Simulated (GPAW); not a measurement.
# Cu2Se (Fm-3m): the Cu K absorption edge, part 3 of 3

Aim: the near-edge shape at the Cu K edge of Cu2Se (Fm-3m), and what the core hole does to it.

GPAW 26.7.0; X-ray absorption from dipole matrix elements to empty bands, plane-wave PAW LDA.

So far. Step 5 (Spectrum with XCH, Cu atom 2): Main maxima below 30 eV (height): 3.4 eV (1.26), 9.0 eV (1.27), 12.0 eV (1.59) and 24.8 eV (1.03).  Step 5 (Spectrum with XCH, Cu atom 2): The total-energy difference is 8991.66 eV. One term is added: -29.79 eV, since the hole is spin-paired here and a spin-polarised one costs that much less in the free atom (computed apart). The photon energy is then 8961.87 eV. The tabulated edge of the element is 8979 eV.

### 7. Spectrum with XCH, Cu atom 2

A smaller cell brings the holes closer; here they are 4.1 Å apart.

Changed against the first core-hole run: supercell atoms from 18 to 3; the field's mesh follows (3×3×3 to 5×5×5).

The input, xas.py:

```python
import numpy as np
from ase import Atoms
from ase.parallel import parprint, paropen
from gpaw import GPAW, PW, FermiDirac, Mixer, MixerDif, setup_paths
from gpaw.test import gen
setup_paths.insert(0, '.')
gen('Cu', name='fch1s', xcname='LDA', corehole=(1, 0, 1), write_xml=True)
from gpaw.mpi import world
world.barrier()

atoms = Atoms('SeCu2',
    cell=[[0, 2.901009, 2.901009],
     [2.901009, 0, 2.901009],
     [2.901009, 2.901009, 0]],
    scaled_positions=[[0, 0, 0],
     [0.25, 0.25, 0.25],
     [0.75, 0.75, 0.75]],
    pbc=True)
atoms.calc = calc = GPAW(legacy_gpaw=True, mode=PW(430), xc='LDA', setups={1: 'fch1s'},
    kpts={'size': (5, 5, 5), 'gamma': True}, occupations=FermiDirac(0.1),
    charge=-1, mixer=Mixer(0.1, 5, 50), maxiter=150,
    convergence={'density': 0.0001}, txt='scf.txt')
energy = atoms.get_potential_energy() + calc.get_reference_energy()
ef = calc.get_fermi_level()
out = dict(energy=energy, fermi=ef, forces=atoms.get_forces().tolist())
parprint(f'all-electron energy {energy:.4f} eV, Fermi level {ef:.4f} eV')
ev = np.array([[calc.get_eigenvalues(k, s) for k in range(len(calc.get_ibz_k_points()))] for s in range(calc.get_number_of_spins())])
out['homo'], out['lumo'], out['counts'] = ev[ev < ef].max(), ev[ev > ef].min(), sorted(set((ev < ef).sum((0, 2)).tolist()))
out['filled'] = (ev[:, 0] < ef).sum(1).tolist()

from ase.units import Ha
from gpaw.xas import dipole_matrix_elements
nb = int(calc.get_number_of_electrons() / 2) + 32
top = nb
nscf = calc.fixed_density(kpts={'size': (6, 6, 6), 'gamma': True},
    convergence={'eigenstates': 1.0}, txt='nscf.txt')
nscf.diagonalize_full_hamiltonian(nbands=nb)
cell = atoms.cell.array
ops = [cell.T @ U.T @ np.linalg.inv(cell.T) for U in nscf.wfs.kd.symmetry.op_scc]
E = np.arange(-6, 34, 0.1)
fwhm = np.interp(E, [4, 25], [1.55, 3.5])
Y, X, zero, highest = 0, 0, 1e9, 1e9
for spin in range(nscf.get_number_of_spins()):
    wfs = nscf.wfs
    A = dipole_matrix_elements(wfs.setups[1])
    eps = np.zeros((wfs.kd.nibzkpts, nb))
    d = np.zeros((3, A.shape[1], wfs.kd.nibzkpts, nb), complex)
    for kpt in wfs.kpt_u:
        if kpt.s == spin and 1 in kpt.P_ani:
            eps[kpt.k] = kpt.eps_n * Ha
            d[:, :, kpt.k] = (kpt.weight * wfs.nspins / 2) ** 0.5 * np.inner(A, kpt.P_ani[1])
    world.sum(eps)
    world.sum(d)
    T = np.einsum('amkn,bmkn->abkn', d, d.conj()).real
    T = sum(np.einsum('ai,ijkn,bj->abkn', R, T, R) for R in ops) / len(ops)
    empty = eps > ef
    zero, highest = min(zero, eps[empty].min()), min(highest, eps[:, top - 1].min())
    lines = [(eps, T, empty)] if spin == 0 else lines + [(eps, T, empty)]
for eps, T, empty in lines:
    f = np.einsum('aakn->akn', T).reshape(3, -1)
    x = eps.ravel() - zero
    w = np.interp(x, E, fwhm) / 2.35482
    g = np.exp(-0.5 * ((E[:, None] - x) / w) ** 2) / (w * (2 * np.pi) ** 0.5)
    Y = Y + (f * empty.ravel()) @ g.T
    X = X + (f * ~empty.ravel()) @ g.T
out.update(E=E.round(2).tolist(), xas=Y.tolist(), xes=X.tolist(), zero=zero, valid=highest - zero, nk=len(eps), nb=nb)
for i in range(0, len(E), 10):
    parprint(f'{E[i]:7.2f}', *(f'{v:10.3e}' for v in Y[:, i]))
import json
with paropen('out.json', 'w') as f:
    json.dump(out, f)
```

Run with:

```console
$ OMP_NUM_THREADS=1 mpirun -n 4 gpaw python xas.py
```

Numbers of over 12 decimals in the logs are rounded to 6 here.

The program printed:

```text
Input parameters:
  charge: -1
  convergence: {density: 0.0001}
  kpts: {gamma: True,
         size: (5, 5, 5)}
  maxiter: 150
  mixer: {backend: pulay,
          beta: 0.1,
          method: separate,
          nmaxold: 5,
          weight: 50}
  mode: {ecut: 430.0,
         name: pw}
  occupations: {fixmagmom: False,
                name: fermi-dirac,
                width: 0.1}
  setups: {1: fch1s}

Initialize ...

[...]
*d    :     0.252057
--------------------------------

Diagonalizing with gridspacing h=0.050

state   all-electron     PAW
-------------------------------
4s:      -0.517664    -0.517809
4p:      -0.294182    -0.294289
3d:      -0.747943    -0.748405
*f:                   -0.018700
-------------------------------
all-electron energy -146940.4322 eV, Fermi level 8.1702 eV
[...]
32.00  1.323e-07  1.323e-07  1.323e-07
  33.00  1.153e-07  1.153e-07  1.153e-07
[key lines of the parts left out:]
Converged after 17 iterations.
Dipole moment: (-0.328112, -0.328112, -0.328112) |e|*Ang
Free energy:    -20.003448
Fermi level: 8.17018
```

The job ended after 19 s (4 MPI ranks of Arm Neoverse V1, shared host; peak memory 0.3 GiB; 74 s of CPU time).

These settings depart from the first run's and aren't meant as converged.

Against the first run the r.m.s. difference is 10 %. The highest intensity below 24 eV goes from 12.0 eV (1.59) to 10.6 eV (1.62).

```
E (eV)  first run  this run
  -2.0       0.00      0.00
  -0.5       0.06      0.07
   1.0       0.52      0.49
   2.5       0.90      0.99
   4.0       1.13      0.89
   5.5       0.88      1.03
   7.0       1.08      1.03
   8.5       1.25      1.18
  10.0       1.24      1.54
  11.5       1.54      1.52
  13.0       1.46      1.38
  14.5       0.99      0.94
  16.0       0.72      0.63
  17.5       0.67      0.67
  19.0       0.73      0.83
  20.5       0.81      0.86
  22.0       0.83      0.83
  23.5       0.96      1.00
  25.0       1.02      1.07
  26.5       0.94      0.91
  28.0       0.87      0.90
  29.5       0.97      1.02
  31.0       0.99      0.88
```

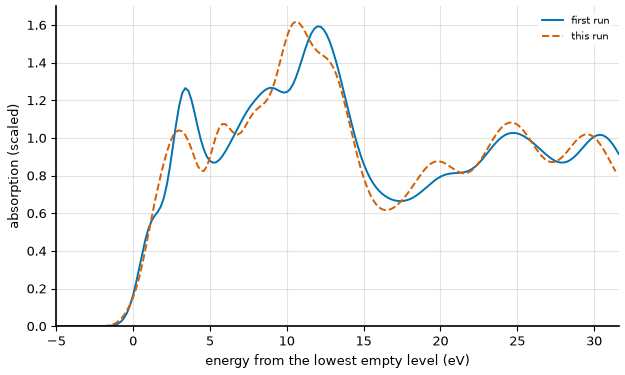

This run beside the first core-hole run.

### 8. What the core hole does

Both curves are counted from their own zero, so only the shift of weight within the empty states shows.

```
E (eV)  no hole   XCH
  -2.0     0.00  0.00
  -1.0     0.01  0.01
   0.0     0.06  0.17
   1.0     0.25  0.52
   2.0     0.41  0.68
   3.0     0.66  1.17
   4.0     0.96  1.13
   5.0     0.91  0.88
   6.0     0.76  0.93
   7.0     0.95  1.08
   8.0     0.98  1.21
   9.0     1.10  1.27
  10.0     1.28  1.24
  11.0     1.38  1.42
  12.0     1.52  1.59
  13.0     1.61  1.46
  14.0     1.70  1.15
  15.0     1.50  0.86
  16.0     1.11  0.72
  17.0     0.84  0.67
  18.0     0.75  0.67
  19.0     0.76  0.73
  20.0     0.86  0.79
  21.0     0.95  0.81
  22.0     0.96  0.83
  23.0     0.91  0.91
  24.0     0.95  1.00
  25.0     1.07  1.02
  26.0     1.15  0.98
  27.0     1.11  0.90
  28.0     1.00  0.87
  29.0     0.98  0.92
  30.0     1.07  1.01
  31.0     1.13  0.99
```

With each curve scaled to its own mean, the area from −2 to 6 eV with the hole is 5.0 against 3.6, and the centre of weight from −1 to 20 eV moves by -1.1 eV: the hole pulls the absorber's empty states down.

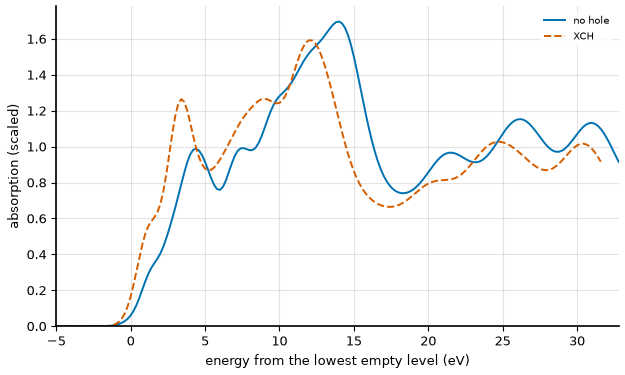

The Cu K edge with and without the core hole, each from its own zero; the highest intensity below 24 eV lies at 12.0 eV with the hole.

### 9. What came out

```
absorber and edge                               : Cu K, atom 2 of the ground-state input (counted from 1)
surroundings                                    : 4 Se at 2.51 Å (tetrahedral, site symmetry -43m)
highest intensity below 24 eV                   : 12.0 eV above the zero, height 1.59
photon energy of the zero, with the added terms : 8961.9 eV (raw 8991.7 eV; LDA puts this hole about 18 eV below PBE, itself good to a few eV)
```

In words: The Cu K edge of atom 2, with 4 Se at 2.51 Å (tetrahedral, site symmetry -43m), has its highest intensity of the first 24 eV at 12.0 eV above the zero, near 8974 eV in photon energy (LDA puts this hole about 18 eV below PBE, itself good to a few eV), 1.6 times the mean level of the first 20 eV (Gaussian full width 1.55 eV up to 4 eV, rising linearly to 3.5 eV at 25 eV). With each curve scaled to its own mean, the area from −2 to 6 eV with the hole is 5.0 against 3.6, and the centre of weight from −1 to 20 eV moves by -1.1 eV: the hole pulls the absorber's empty states down. A cell with holes 4.1 Å apart changes the curve by 10 % r.m.s. (9 % after the best shift). 1 further run of this session is left out of this account as redundant. The script folds with a Gaussian, whereas the core hole's own line is a Lorentzian, so the onset is too steep and the first peak too high. The unit cell's mesh shows no gap over 0.35 eV. That is right for a metallic compound; for a small-gap or correlated insulator it would be the fault of the functional or of the assumed magnetic order, and the hole would be screened too well. The mesh is coarse (0.36 Å⁻¹ between points), so small maxima may be mesh ripples. The structure is a computed Materials Project entry and may be a hypothetical form.

[Banner, clock and machine lines of the logs are left out without a mark of their own.]

[Logs are printed without paths, hosts, clocks, repeated set-up lines and the standing remarks that a program may print on its own settings, such as how far it seeks lower states.]

[Hosts, paths, dates, database ids (printed as entryN), source tags and the programs' standing remarks are cut or masked in the printed files.]

[Lists of maxima count a maximum above −3 eV only where it reaches 4 % of the highest in the window and stands out from its surroundings by 2 % of it (1.5 % where it reaches 55 %); shoulders and weaker maxima are passed over, and of the rest the first, up to two pre-edge ones and the few strongest are named.]
